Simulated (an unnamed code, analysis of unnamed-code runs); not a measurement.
# A hop of S in Al2ZnS4 (Fd-3m), charge +2, part 2 of 5

Aim: the barrier of one jump in Al2ZnS4 (Fd-3m) at charge +2: V_S hop (3.5 Å). The model is a cell of 56 host atoms with 1 S taken out; S is the atom that moves.

unnamed code; plane-wave PAW DFT, PBEsol; nudged elastic band between two relaxed defect structures at fixed charge in a uniform background.

So far: The starting structure; Relaxation of the start point, charge +2.

### 3. Relaxation of the end point, charge +2

Level of this step: plane-wave PAW DFT, PBEsol; relaxation of all atoms of a defect supercell at fixed charge in a uniform background (unnamed code).

The end point is relaxed in the same cell and settings, so that the two energies compare. Atoms more than 3.2 Å from the middle of the hop start where the first relaxation left them, the nearer ones on or close to their ideal places, with small random displacements.

Input file qp2.end/input.yaml:

```yaml
crystal:
  lattice:
    - [9.9740448, 0.0, 0.0]
    - [0.0, 9.9740448, 0.0]
    - [0.0, 0.0, 9.9740448]
  atoms:
    - { symbol: Al, position: [0.375, 0.375, 0.625] }
    - { symbol: Al, position: [0.37547836, 0.87806178, 0.12591156] }
[... 3 atom lines left out ...]
    - { symbol: Al, position: [0.375, 0.625, 0.375] }
[... 6 atom lines left out ...]
    - { symbol: Al, position: [0.125, 0.375, 0.875] }
[... 4 atom lines left out ...]
    - { symbol: Zn, position: [0.25, 0.75, 0.75] }
[... 3 atom lines left out ...]
    - { symbol: Zn, position: [0.0, 0.5, 0.5] }
[... 5 atom lines left out ...]
    - { symbol: S, position: [0.36593313, 0.36593313, 0.86593313] }
[... 3 atom lines left out ...]
    - { symbol: S, position: [0.38406687, 0.38406687, 0.38406687] }
[... 3 atom lines left out ...]
    - { symbol: S, position: [0.36612301, 0.1159994, 0.63390048] }
[... 3 atom lines left out ...]
    - { symbol: S, position: [0.384375, 0.615625, 0.615625] }
[... 4 atom lines left out ...]
    - { symbol: S, position: [0.14049608, 0.63380133, 0.3669451] }
[... 4 atom lines left out ...]
    - { symbol: S, position: [0.61056262, 0.38903001, 0.61770337] }
[... 2 atom lines left out ...]
    - { symbol: S, position: [0.11351038, 0.61343442, 0.88604464] }
[... 1 atom line left out ...]
    - { symbol: S, position: [0.61056517, 0.6171073, 0.38960841] }
total_charge: 2
basis:
  ecutwfc: 420
  xc_grid: 2
hamiltonian:
  xc: pbesol
kpoints:
  mp_grid: { grid: [1, 1, 1], shift: [0.25, 0.25, 0.25] }
scf:
  occupations: { method: fixed }
  max_iter: 100
output:
  forces: true
relax:
  f_tol: 0.02
  max_steps: 70
  random_displacement: { amplitude: 0.01, seed: 9405 }
```

Launch:

```
dft run input.yaml --threads 4 --pin off --max-ram 7536MiB --backend cpu --events-out ev --progress --plain --runs-dir out
```

Numbers of over 12 decimals in the logs are rounded to 6 here.

Log:

```text
[...]
Crystal: 55 atoms, lattice volume = 992.234 Å³
Basis set: ecut = 420 eV, 19381 PW (Γ), exchange–correlation on 144×144×144 points (8 copies of the dense FFT grid, shifted against one another)
Bands: 219, of which v1, the nominal top of the filled ones, is band 164 counted from 1 (163 counted from 0)
Symmetry: 1 space group operations
k-points: 1
[...]
SCF iter   1: F=—  HF=-62142.012126 eV  |F-HF|=—  |Δ(HF+E_count)|=         —  Δρ=1.48e-2  dr2=3.76e0  ethr=1.77e-3  ⟨swp⟩=6.0  Hψ=861  notcnv=0  defer=52
[...]
SCF iter   9: F=-62140.907030 eV  HF=-62140.907031 eV  |F-HF|=8.74e-7  |Δ(HF+E_count)|=   4.24e-6  Δρ=1.28e-5  dr2=1.45e-6  ethr=3.05e-9  ⟨swp⟩=4.0  Hψ=676  notcnv=0
SCF 1 converged in 9 iterations: F = -62140.907030 eV  dr2 = 1.45e-6
[...]
max |Σ_I F_I| component: 3.68e-5 eV/Å
--- Relaxed structure (7 steps of the walk, 7 accepted, 0 SCFs on fresh bases) ---
  F+E_penalty+E_count = -62143.40977913 eV   max|allowed force component| = 1.163e-2 eV/Å
  atoms:
    - { symbol: Al, position: [0.408020, 0.372594, 0.627207] }
    - { symbol: Al, position: [0.375678, 0.874961, 0.124653] }
[...]
- { symbol: Al, position: [0.380145, 0.625297, 0.374391] }
[...]
- { symbol: Al, position: [0.127779, 0.372563, 0.907421] }
[...]
- { symbol: Zn, position: [0.257126, 0.743401, 0.756307] }
[...]
- { symbol: Zn, position: [-0.038481, 0.537183, 0.461055] }
[...]
- { symbol: S, position: [0.360250, 0.367101, 0.859681] }
[...]
- { symbol: S, position: [0.384055, 0.383988, 0.390512] }
    [... 7 atoms left out ...]
    - { symbol: S, position: [0.383840, 0.609392, 0.615722] }
    [... 4 atoms left out ...]
    - { symbol: S, position: [0.136634, 0.636268, 0.364201] }
    [... 7 atoms left out ...]
    - { symbol: S, position: [0.116382, 0.609396, 0.883192] }
    [... 2 atoms left out ...]
[key lines of the parts left out:]
SCF converged after 6 iterations
Free energy (F): -62143.409779 eV
Fermi energy:    5.901684 eV
```

Elapsed: 57 s, on 4 threads of Arm Neoverse V2, shared host; peak memory 1.4 GiB; 3.6 min of CPU time.

The steps of the relaxation:

```
step  energy less that of the first step (eV)  largest force component (eV/Å)
   1                                   0.0000                          2.1318
   2                                  -1.8274                          1.0785
   3                                  -2.3513                          0.4473
   4                                  -2.4827                          0.1389
   5                                  -2.5005                          0.0486
   6                                  -2.5022                          0.0261
   7                                  -2.5027                          0.0116
```

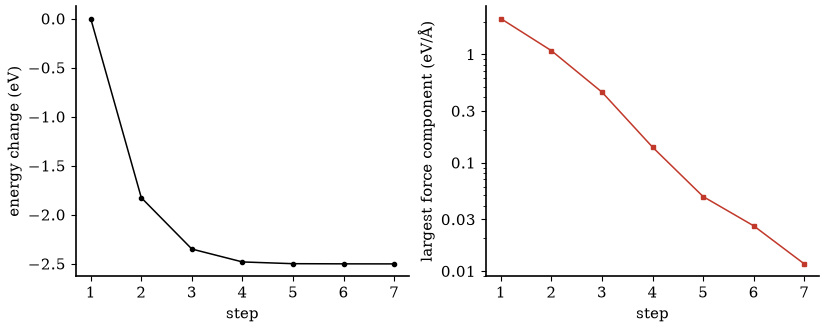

Energy and largest force along the relaxation.

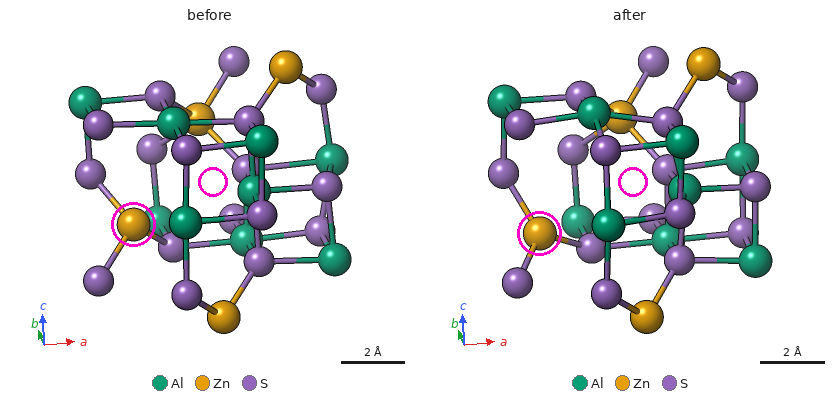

Before and after: the atoms that start within 5 Å of the centre. Zn22, which moves most, is ringed if it is among them. A ring with no atom in it marks the middle of the ideal hop.

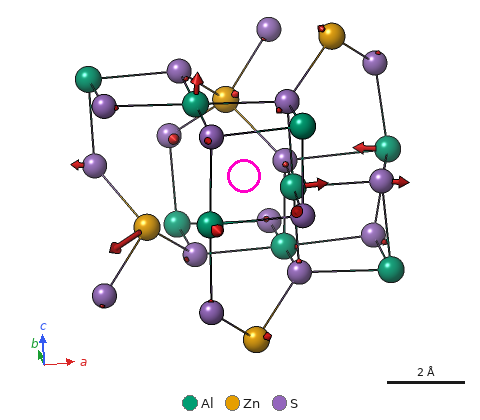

Displacements in the relaxation from the typed sites near the centre, exaggerated; the longest in the cell stands for 0.66 Å. A ring marks the middle of the ideal hop wherever no atom is near it.

The atoms that moved most (Å, from the sites as typed, ahead of the random displacement):

```
atom      dx      dy      dz  length
Zn22  -0.384   0.371  -0.390   0.661
 Al1   0.329  -0.024   0.021   0.331
 Al9   0.059  -0.324   0.021   0.330
Al12  -0.322   0.055   0.021   0.327
Al13   0.028  -0.025   0.322   0.324
 S50   0.235  -0.054  -0.015   0.241
 S36  -0.049   0.232  -0.017   0.238
 S49   0.031  -0.192   0.019   0.195
```

Neighbours of S40 at the end:

```
atom  distance (Å)
Zn18         2.313
 Al1         2.377
 Al6         2.413
Al12         2.416
 S32         3.178
 S55         3.286
 S50         3.362
 S28         3.437
```

Numbers from this step:

| Quantity | Value |
| --- | --- |
| free energy | -62143.4098 eV |
| r.m.s. move of the farther half of the atoms | 0.04907 Å |
| largest move from the ideal geometry of this structure, a common shift of the far atoms taken out | 0.6709 Å |

The relaxation gained 2.503 eV and ended with a largest force component of 0.012 eV/Å. The end lies within 1 meV of the start.

(Part 2 of 5 ends here.)

[Logs are printed without paths, hosts, clocks, repeated set-up lines and the standing remarks that a program may print on its own settings, such as how far it seeks lower states.]

[Hosts, paths, dates, database ids (printed as entryN), source tags and the programs' standing remarks are cut or masked in the printed files.]
